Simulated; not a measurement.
# LaN: infrared lines

LaN, tetragonal, space group P4/nmm (No. 129), with a = 4.359 Å and c = 3.550 Å. Zone-centre modes computed with LDA by linear response (a plane-wave cutoff of 420 eV and 6 × 6 × 8 k-points). Each line is drawn with a width of 8 cm⁻¹, chosen for the plot; the lines are those of transverse modes, and the longitudinal ones of polar modes lie higher.

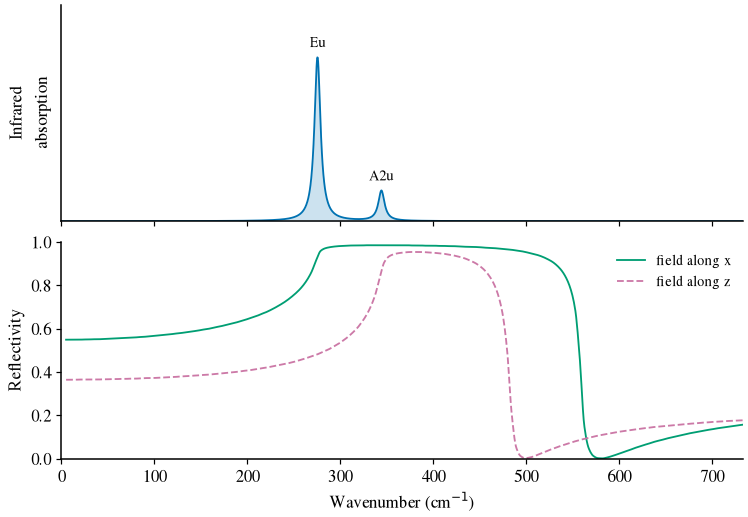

## Questions

1. At which wavenumber is the strongest infrared line?
2. How many lines does the infrared spectrum show, counting those above 3 % of the strongest?

## Answers

1. 275.5 cm⁻¹.
2. Two, although there are 9 optical modes at the zone centre.

With the field along x more than 80 % of the light is reflected from about 260 to 545 cm⁻¹: the reststrahlen band. The reflectivity treats each mode as an oscillator whose damping is assumed to be 2 % of its frequency.

This is not the usual form of LaN, which has the space group Fm3̄m.

Measured cost: 47 s on 4 threads of Arm Neoverse V2, shared host (DFPT phonons, LDA, LaN, 4 atoms, k-mesh 6×6×8, cutoff 420 eV).
